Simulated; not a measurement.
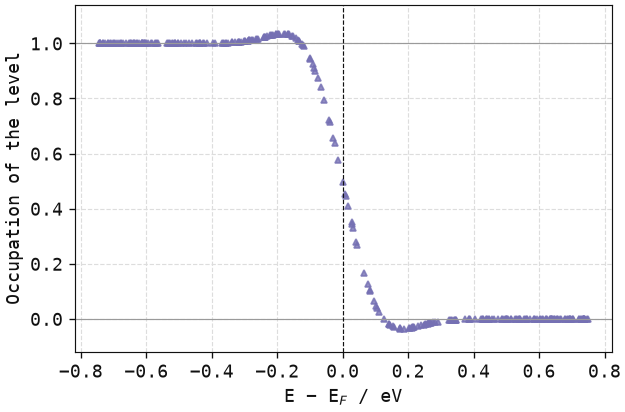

Occupations of the one-electron levels of the k mesh against their energy, from a run on SbAs, space group R3m (No. 160), 2 atoms in the cell, with the program.

Q: Which smearing scheme was used (Fermi-Dirac, Gaussian, Methfessel-Paxton or cold), and about what width?

A: Methfessel-Paxton smearing with a width of 0.15 eV. The occupations overshoot on both sides, up to 1.035 below the Fermi level and down to −0.035 above it; for the first-order scheme these extremes (±0.035) lie 1.22 widths, here 0.18 eV, from the Fermi level.

Cost: the run behind this (2 atoms in its input) took 3.4 min on one thread of Intel Xeon Platinum 8375C (Ice Lake). The host was shared, so the time is rough. The program was a development build.
